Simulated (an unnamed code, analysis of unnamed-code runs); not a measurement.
# Migration in TiO2 (I4_1/amd): H transfer from O to O, charge +1, part 2 of 3

Wanted: path and barrier of a jump of H in TiO2 (I4_1/amd) at charge +1. The case: H transfer from O to O, in a cell of 108 host atoms with 1 H put in.

unnamed code; plane-wave PAW DFT, PBEsol; nudged elastic band between two relaxed defect structures at fixed charge in a uniform background.

So far: Set-up; Relaxation of the start point, charge +1; Relaxation of the end point, charge +1.

**4. Nudged elastic band, charge +1**

3 movable images are laid between the ends on a pair-potential path, which keeps atoms from colliding in the first guess. Each image feels the true force across the path and a spring force along it. The highest image is set to climb to the top of the path.

This step: plane-wave PAW DFT, PBEsol; nudged elastic band between two relaxed defect structures at fixed charge in a uniform background.

qp1_c108k1s.neb/input.yaml reads:

```yaml
crystal:
  lattice:
    - [0.0, -11.30637963, 0.0]
    - [11.30637963, 0.0, 0.0]
    - [-3.76879321, 3.76879321, 9.55830747]
  atoms:
    - { symbol: Ti, position: [-0.00152173, -0.00037335, -0.0004066] }
    - { symbol: Ti, position: [0.24855314, 0.08256556, 0.24950344] }
    - { symbol: O, position: [0.32006254, 0.15255405, 0.45727257] }
    - { symbol: O, position: [0.06766536, 0.06803401, 0.20679743] }
    - { symbol: O, position: [0.17912432, 0.0133803, 0.04157802] }
    - { symbol: O, position: [0.26212567, 0.26309914, 0.2912223] }
    - { symbol: Ti, position: [-0.0011732, -0.0006481, 0.49911136] }
    - { symbol: Ti, position: [0.24884859, 0.08195988, 0.74865462] }
    - { symbol: O, position: [0.31757619, 0.15175218, 0.95652883] }
    - { symbol: O, position: [0.06794492, 0.06829036, 0.70621974] }
    - { symbol: O, position: [0.17985117, 0.01341113, 0.54129656] }
    - { symbol: O, position: [0.26257899, 0.26348283, 0.79173625] }
    - { symbol: Ti, position: [-0.0018623, 0.33222999, -0.00144827] }
    - { symbol: Ti, position: [0.24731894, 0.41599278, 0.24960836] }
    - { symbol: O, position: [0.31574732, 0.48478072, 0.45565571] }
    - { symbol: O, position: [0.06725906, 0.40147882, 0.20649446] }
    - { symbol: O, position: [0.17878418, 0.34664671, 0.04104717] }
    - { symbol: O, position: [0.26196937, 0.59671778, 0.29112467] }
    - { symbol: Ti, position: [-0.00173247, 0.33158606, 0.49942521] }
    - { symbol: Ti, position: [0.24914548, 0.41622859, 0.74913935] }
    - { symbol: O, position: [0.31775252, 0.48502933, 0.95643638] }
    - { symbol: O, position: [0.06852471, 0.40245689, 0.70731954] }
    - { symbol: O, position: [0.17904425, 0.34849958, 0.54110574] }
    - { symbol: O, position: [0.26457111, 0.59666583, 0.79146918] }
    - { symbol: Ti, position: [-0.00199198, 0.66595073, -0.00142125] }
    - { symbol: Ti, position: [0.24829463, 0.74918172, 0.24928879] }
    - { symbol: O, position: [0.31975299, 0.81792983, 0.45706109] }
    - { symbol: O, position: [0.0674423, 0.73531972, 0.20603576] }
    - { symbol: O, position: [0.17885122, 0.67995412, 0.04094498] }
    - { symbol: O, position: [0.26233948, 0.93029023, 0.29243061] }
    - { symbol: Ti, position: [-0.00161027, 0.66726332, 0.49959046] }
    - { symbol: Ti, position: [0.24922533, 0.74921067, 0.74927086] }
    - { symbol: O, position: [0.31794568, 0.81830573, 0.9563084] }
    - { symbol: O, position: [0.06857629, 0.73468623, 0.70736014] }
    - { symbol: O, position: [0.17910358, 0.67807876, 0.54116305] }
    - { symbol: O, position: [0.26259151, 0.9299605, 0.79138457] }
    - { symbol: Ti, position: [0.33007331, -0.00082187, -0.0014785] }
    - { symbol: Ti, position: [0.58006711, 0.08109247, 0.24498536] }
    - { symbol: O, position: [0.65060849, 0.15020648, 0.45724017] }
    - { symbol: O, position: [0.40048338, 0.06782971, 0.20624769] }
    - { symbol: O, position: [0.51257152, 0.0141394, 0.04201167] }
    - { symbol: O, position: [0.59303766, 0.26675714, 0.29588421] }
    - { symbol: Ti, position: [0.33203472, -0.00075009, 0.49898915] }
    - { symbol: Ti, position: [0.58148357, 0.08234621, 0.74909553] }
    - { symbol: O, position: [0.65100084, 0.15206494, 0.95702722] }
    - { symbol: O, position: [0.40127848, 0.06848753, 0.70683109] }
    - { symbol: O, position: [0.51326937, 0.01346122, 0.54208245] }
    - { symbol: O, position: [0.59616508, 0.26332611, 0.79157298] }
    - { symbol: Ti, position: [0.32806702, 0.33188714, -0.00282842] }
    - { symbol: Ti, position: [0.57706165, 0.41272042, 0.23959691] }
    - { symbol: O, position: [0.68403792, 0.48783138, 0.46475349] }
    - { symbol: O, position: [0.40042888, 0.40190632, 0.20724434] }
    - { symbol: O, position: [0.51254248, 0.34684608, 0.04191396] }
    - { symbol: O, position: [0.59291625, 0.59621569, 0.29592967] }
    - { symbol: Ti, position: [0.33039658, 0.3326814, 0.49839715] }
    - { symbol: Ti, position: [0.58225507, 0.41694254, 0.75050805] }
    - { symbol: O, position: [0.65009187, 0.48505783, 0.95652063] }
    - { symbol: O, position: [0.40133921, 0.39946003, 0.70526938] }
    - { symbol: O, position: [0.51369745, 0.35433945, 0.53997195] }
    - { symbol: O, position: [0.5971277, 0.59702431, 0.7924137] }
    - { symbol: Ti, position: [0.33015718, 0.66593899, -0.00134969] }
    - { symbol: Ti, position: [0.57999792, 0.74784376, 0.24520125] }
    - { symbol: O, position: [0.65058928, 0.82031935, 0.45725939] }
    - { symbol: O, position: [0.400328, 0.73520807, 0.20621704] }
    - { symbol: O, position: [0.51270966, 0.67992186, 0.0423222] }
    - { symbol: O, position: [0.59620464, 0.92990177, 0.29127136] }
    - { symbol: Ti, position: [0.33045806, 0.66549149, 0.49851451] }
    - { symbol: Ti, position: [0.5824165, 0.74940808, 0.75105] }
    - { symbol: O, position: [0.64998048, 0.81847126, 0.95718527] }
    - { symbol: O, position: [0.40139813, 0.73628512, 0.70532888] }
    - { symbol: O, position: [0.51371482, 0.67173796, 0.5401862] }
    - { symbol: O, position: [0.5960584, 0.9302743, 0.79203142] }
    - { symbol: Ti, position: [0.66590236, -0.00022357, -0.00095782] }
    - { symbol: Ti, position: [0.91549033, 0.0825135, 0.24927247] }
    - { symbol: O, position: [0.98516807, 0.15148561, 0.45662872] }
    - { symbol: O, position: [0.73409481, 0.07110188, 0.20703748] }
    - { symbol: O, position: [0.84577056, 0.01283587, 0.04172368] }
    - { symbol: O, position: [0.93111941, 0.26380237, 0.2922808] }
    - { symbol: Ti, position: [0.66624456, -0.0001087, 0.50102193] }
    - { symbol: Ti, position: [0.91624433, 0.08237144, 0.74952247] }
    - { symbol: O, position: [0.98389764, 0.15190489, 0.95722863] }
    - { symbol: O, position: [0.73478345, 0.06833003, 0.70675559] }
    - { symbol: O, position: [0.84608198, 0.01334256, 0.54159487] }
    - { symbol: O, position: [0.93069048, 0.26318131, 0.79223852] }
    - { symbol: Ti, position: [0.66737876, 0.33195003, -0.00196956] }
    - { symbol: Ti, position: [0.91527238, 0.4160217, 0.2495997] }
    - { symbol: O, position: [0.97507228, 0.48529828, 0.45725364] }
    - { symbol: O, position: [0.73442557, 0.40160841, 0.20618498] }
    - { symbol: O, position: [0.84585151, 0.34712719, 0.04112654] }
    - { symbol: O, position: [0.93140118, 0.59680958, 0.29238789] }
    - { symbol: Ti, position: [0.66350223, 0.32305987, 0.50227846] }
    - { symbol: Ti, position: [0.91656767, 0.41568184, 0.75017489] }
    - { symbol: O, position: [0.9843147, 0.48525823, 0.95673362] }
    - { symbol: O, position: [0.73437681, 0.39849628, 0.70778917] }
    - { symbol: O, position: [0.84667534, 0.34300361, 0.54286791] }
    - { symbol: O, position: [0.92719892, 0.59628518, 0.79012575] }
    - { symbol: Ti, position: [0.66630179, 0.66613886, 8.9e-06] }
    - { symbol: Ti, position: [0.91587466, 0.74922013, 0.2494305] }
    - { symbol: O, position: [0.9854258, 0.81867623, 0.45663892] }
    - { symbol: O, position: [0.73429483, 0.73249137, 0.20731572] }
    - { symbol: O, position: [0.84578613, 0.6803932, 0.04170093] }
    - { symbol: O, position: [0.92787139, 0.92991814, 0.29131437] }
    - { symbol: Ti, position: [0.6634741, 0.67762439, 0.50253919] }
    - { symbol: Ti, position: [0.91661892, 0.7503208, 0.75019931] }
    - { symbol: O, position: [0.9843938, 0.81840974, 0.95669319] }
    - { symbol: O, position: [0.73436399, 0.73911932, 0.70792838] }
    - { symbol: O, position: [0.84670985, 0.68485434, 0.54292825] }
    - { symbol: O, position: [0.93084049, 0.93070929, 0.79229975] }
    - { symbol: H, position: [0.77497918, 0.49192812, 0.47683569] }
total_charge: 1
basis:
  ecutwfc: 420
  xc_grid: 2
hamiltonian:
  xc: pbesol
kpoints:
  mp_grid: { grid: [1, 1, 1], shift: [0.25, 0.25, 0.25] }
scf:
  occupations: { method: fixed }
  max_iter: 100
output:
  forces: true
neb:
  images: 3
  f_tol: 0.04
  climbing: true
  initial_path: idpp
  max_iterations: 45
  order_check: false
  final_atoms:
    - { symbol: Ti, position: [-0.00132213, -0.00096286, -0.00140382] }
    - { symbol: Ti, position: [0.24756573, 0.08277219, 0.24954297] }
[... 35 atom lines left out ...]
    - { symbol: Ti, position: [0.5780748, 0.0707335, 0.24591071] }
    - { symbol: O, position: [0.64507385, 0.15218222, 0.45247434] }
[... 2 atom lines left out ...]
    - { symbol: O, position: [0.6236436, 0.2605317, 0.28347098] }
[... 7 atom lines left out ...]
    - { symbol: Ti, position: [0.57802176, 0.42527412, 0.24592591] }
    - { symbol: O, position: [0.64515305, 0.48157918, 0.45234219] }
    - { symbol: O, position: [0.40320594, 0.39424446, 0.20848052] }
[... 1 atom line left out ...]
    - { symbol: O, position: [0.59559436, 0.59813756, 0.29101432] }
[... 4 atom lines left out ...]
    - { symbol: O, position: [0.51150526, 0.34652102, 0.54079821] }
[... 28 atom lines left out ...]
    - { symbol: O, position: [0.73425481, 0.4051386, 0.20524144] }
[... 2 atom lines left out ...]
    - { symbol: Ti, position: [0.66686228, 0.33568763, 0.50863626] }
[... 3 atom lines left out ...]
    - { symbol: O, position: [0.84644139, 0.34678985, 0.54204659] }
[... 13 atom lines left out ...]
    - { symbol: H, position: [0.70646335, 0.25643515, 0.27120019] }
```

Command:

```bash
$ dft run input.yaml --threads 32 --pin off --max-ram 84787MiB --backend cuda --events-out ev --progress --plain --runs-dir out --max-vram 78GiB
```

Numbers of over 12 decimals in the logs are rounded to 6 here.

What it wrote:

```text
[...]
Warning: neb: disabling space-group detection — the band's intermediate images generally break the endpoint symmetry, so the full k-mesh is solved, and no spatial operation symmetrises the density, except that a semilocal band can use its path's symmetry [...]
[...]
parallel-image band execution: 3 concurrent image workers
NEB image 0
[...]
Crystal: 109 atoms, lattice volume = 1221.879 Å³
Basis set: ecut = 420 eV, 23913 PW (Γ), exchange–correlation on 160×160×150 points (8 copies of the dense FFT grid, shifted against one another)
Bands: 541, of which v1, the nominal top of the filled ones, is band 432 counted from 1 (431 counted from 0)
Symmetry: 1 space group operations
k-points: 1
[...]
SCF iter   1: F=—  HF=-129620.873338 eV  |F-HF|=—  |Δ(HF+E_count)|=         —  Δρ=1.54e-2  dr2=2.38e0  ethr=1.77e-3  ⟨swp⟩=3.0  Hψ=1641  notcnv=0  defer=103
[...]
SCF iter   2: F=—  HF=-129620.456771 eV  |F-HF|=—  |Δ(HF+E_count)|=   4.17e-1  Δρ=6.78e-3  dr2=4.76e-1  ethr=2.75e-4  ⟨swp⟩=2.0  Hψ=865  notcnv=0  defer=107
[...]
SCF iter  12: F=-129620.379124 eV  HF=-129620.379124 eV  |F-HF|=4.66e-10  |Δ(HF+E_count)|=   1.91e-8  Δρ=1.57e-6  dr2=3.48e-8  ethr=1.16e-11  ⟨swp⟩=4.0  Hψ=1622  notcnv=0
SCF 1 converged in 12 iterations: F = -129620.379124 eV  dr2 = 3.48e-8
[...]
NSCF: frozen V_eff on 1 k-points
NEB image 4
[...]
SCF 2 converged in 12 iterations: F = -129620.380097 eV  dr2 = 3.40e-8
[...]
NEB end point (image 0): max|allowed force component| = 5.744e-3 eV/Å (the criterion of neb.relax_end_points is 1.000e-2)
NEB end point (image 4): max|allowed force component| = 7.066e-3 eV/Å (the criterion of neb.relax_end_points is 1.000e-2)
NEB image 1
[...]
SCF 3 converged in 12 iterations: F = -129618.496428 eV  dr2 = 2.42e-8
[...]
NEB image 2
[...]
SCF 4 converged in 12 iterations: F = -129617.194425 eV  dr2 = 4.98e-8
[...]
NEB image 3
[...]
SCF 5 converged in 12 iterations: F = -129618.486987 eV  dr2 = 2.30e-8
[...]
SCF 7 converged in 11 iterations: F = -129618.094613 eV  dr2 = 2.81e-8
[...]
SCF 9 converged in 11 iterations: F = -129619.018392 eV  dr2 = 5.70e-8
[...]
SCF 11 converged in 11 iterations: F = -129618.676087 eV  dr2 = 5.50e-8
[...]
SCF 13 converged in 9 iterations: F = -129618.624692 eV  dr2 = 6.00e-8
[...]
SCF 15 converged in 9 iterations: F = -129619.819819 eV  dr2 = 3.43e-8
[...]
SCF 17 converged in 9 iterations: F = -129619.871117 eV  dr2 = 3.34e-8
[...]
SCF 19 converged in 9 iterations: F = -129618.776682 eV  dr2 = 3.75e-8
[...]
SCF 21 converged in 8 iterations: F = -129619.903178 eV  dr2 = 5.26e-8
[...]
SCF 23 converged in 8 iterations: F = -129619.885252 eV  dr2 = 8.43e-8
[...]
SCF 25 converged in 9 iterations: F = -129618.795110 eV  dr2 = 1.94e-8
[...]
SCF 27 converged in 8 iterations: F = -129619.899160 eV  dr2 = 6.85e-8
[...]
SCF 29 converged in 8 iterations: F = -129619.888000 eV  dr2 = 6.38e-8
[...]
SCF 31 converged in 9 iterations: F = -129618.803244 eV  dr2 = 2.61e-8
[...]
SCF 33 converged in 7 iterations: F = -129619.889492 eV  dr2 = 2.64e-8
[...]
SCF 35 converged in 7 iterations: F = -129619.888553 eV  dr2 = 1.80e-8
[...]
- { symbol: O, position: [0.398184, 0.395794, 0.205684] }
    - { symbol: O, position: [0.507870, 0.346893, 0.034729] }
    - { symbol: O, position: [0.590064, 0.596331, 0.289483] }
    - { symbol: Ti, position: [0.325858, 0.332271, 0.498245] }
    - { symbol: Ti, position: [0.578152, 0.418889, 0.755481] }
    - { symbol: O, position: [0.650279, 0.485635, 0.957319] }
    - { symbol: O, position: [0.399651, 0.400814, 0.707747] }
    - { symbol: O, position: [0.510555, 0.353385, 0.542796] }
    - { symbol: O, position: [0.596159, 0.597595, 0.792674] }
    - { symbol: Ti, position: [0.331871, 0.667415, -0.000763] }
    - { symbol: Ti, position: [0.581795, 0.752935, 0.247497] }
    - { symbol: O, position: [0.652566, 0.815973, 0.456093] }
    - { symbol: O, position: [0.401599, 0.737521, 0.206409] }
    - { symbol: O, position: [0.513683, 0.680527, 0.042350] }
    - { symbol: O, position: [0.598031, 0.932337, 0.292654] }
    - { symbol: Ti, position: [0.333784, 0.665540, 0.498288] }
    - { symbol: Ti, position: [0.583139, 0.748465, 0.747720] }
    - { symbol: O, position: [0.652067, 0.818345, 0.956428] }
    - { symbol: O, position: [0.402843, 0.736184, 0.704682] }
    - { symbol: O, position: [0.515156, 0.671627, 0.538998] }
    - { symbol: O, position: [0.598336, 0.929279, 0.791543] }
    - { symbol: Ti, position: [0.667642, -0.001404, -0.000624] }
    - { symbol: Ti, position: [0.917899, 0.082518, 0.249603] }
    - { symbol: O, position: [0.986657, 0.151493, 0.456420] }
    - { symbol: O, position: [0.736617, 0.064795, 0.206734] }
    - { symbol: O, position: [0.847752, 0.014199, 0.041584] }
    - { symbol: O, position: [0.925703, 0.263754, 0.291924] }
    - { symbol: Ti, position: [0.666524, -0.004497, 0.501386] }
    - { symbol: Ti, position: [0.916597, 0.081641, 0.749221] }
    - { symbol: O, position: [0.986720, 0.150772, 0.956383] }
    - { symbol: O, position: [0.735203, 0.068249, 0.706597] }
    - { symbol: O, position: [0.845984, 0.014126, 0.540753] }
    - { symbol: O, position: [0.930613, 0.263058, 0.792169] }
    - { symbol: Ti, position: [0.668387, 0.330525, -0.002548] }
    - { symbol: Ti, position: [0.911968, 0.416381, 0.249311] }
    - { symbol: O, position: [0.980544, 0.484577, 0.456214] }
    - { symbol: O, position: [0.732700, 0.406054, 0.201138] }
    - { symbol: O, position: [0.845580, 0.344123, 0.038815] }
    - { symbol: O, position: [0.931866, 0.596819, 0.291950] }
    - { symbol: Ti, position: [0.662755, 0.327496, 0.518396] }
    - { symbol: Ti, position: [0.919297, 0.416981, 0.751412] }
    - { symbol: O, position: [0.985533, 0.485627, 0.958279] }
    - { symbol: O, position: [0.734269, 0.401036, 0.713301] }
    - { symbol: O, position: [0.847708, 0.341683, 0.546939] }
    - { symbol: O, position: [0.928629, 0.596652, 0.791736] }
    - { symbol: Ti, position: [0.667086, 0.667873, 0.000657] }
    - { symbol: Ti, position: [0.916886, 0.749385, 0.249879] }
    - { symbol: O, position: [0.985441, 0.818439, 0.456683] }
    - { symbol: O, position: [0.735224, 0.734803, 0.207736] }
    - { symbol: O, position: [0.846802, 0.680163, 0.042194] }
    - { symbol: O, position: [0.930805, 0.929714, 0.291407] }
    - { symbol: Ti, position: [0.668865, 0.662498, 0.498464] }
    - { symbol: Ti, position: [0.917528, 0.749542, 0.749428] }
    - { symbol: O, position: [0.985173, 0.818438, 0.956448] }
    - { symbol: O, position: [0.735078, 0.732301, 0.703798] }
    - { symbol: O, position: [0.848107, 0.683217, 0.541578] }
    - { symbol: O, position: [0.929905, 0.929638, 0.791585] }
    - { symbol: H, position: [0.689424, 0.374194, 0.374042] }
```

Run time: 18 s. Hardware: 1 × NVIDIA GB200 with 32 threads of Arm Neoverse V2, shared host; peak memory 2.4 GiB.

Images along the path:

```tsv
image	path (Å)	energy (eV)	H109: x, y, z (Å)
0	0.000	0.0000	3.765, -6.965, 4.558
1	0.818	0.4896	3.333, -6.754, 4.008
2	1.635	1.5738	2.821, -6.385, 3.575
3	2.453	0.4906	2.310, -6.753, 3.142
4	3.272	-0.0010	1.877, -6.965, 2.592
```

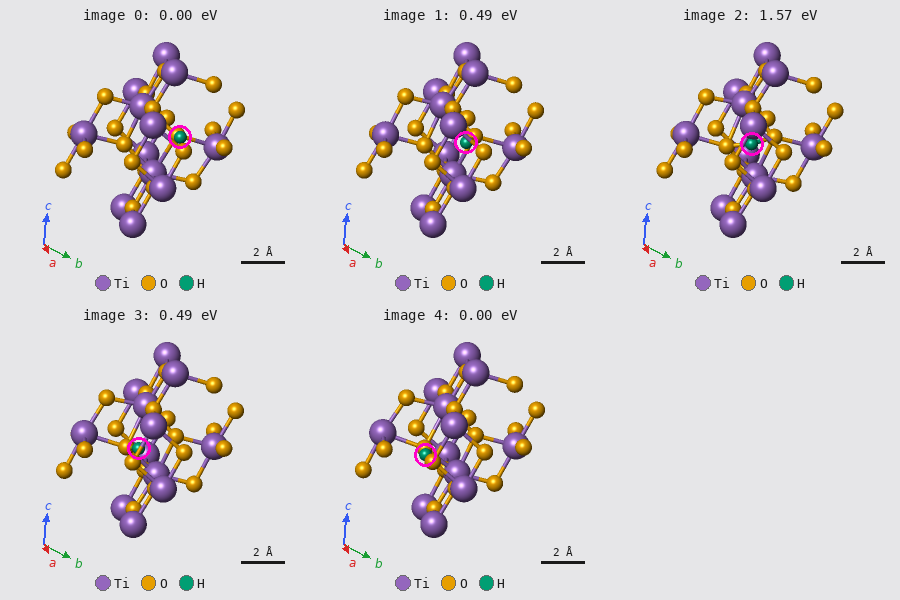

Images along the path; H109 is ringed.

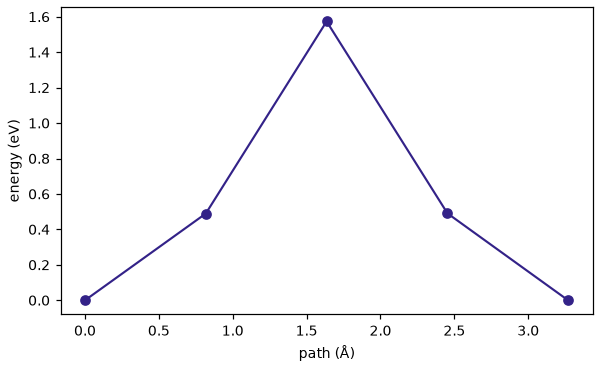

Energy along the path.

Numbers from this step:

```
free energy      : -129618.8053 eV
barrier forward  : 1.574 eV
barrier backward : 1.575 eV
end less start   : -9.73e-4 eV
hop length       : 2.725 Å
```

(Continued in part 3 of 3.)

[Logs are printed without paths, hosts, clocks, repeated set-up lines and the standing remarks that a program may print on its own settings, such as how far it seeks lower states.]

[Hosts, paths, dates, database ids (printed as entryN), source tags and the programs' standing remarks are cut or masked in the printed files.]
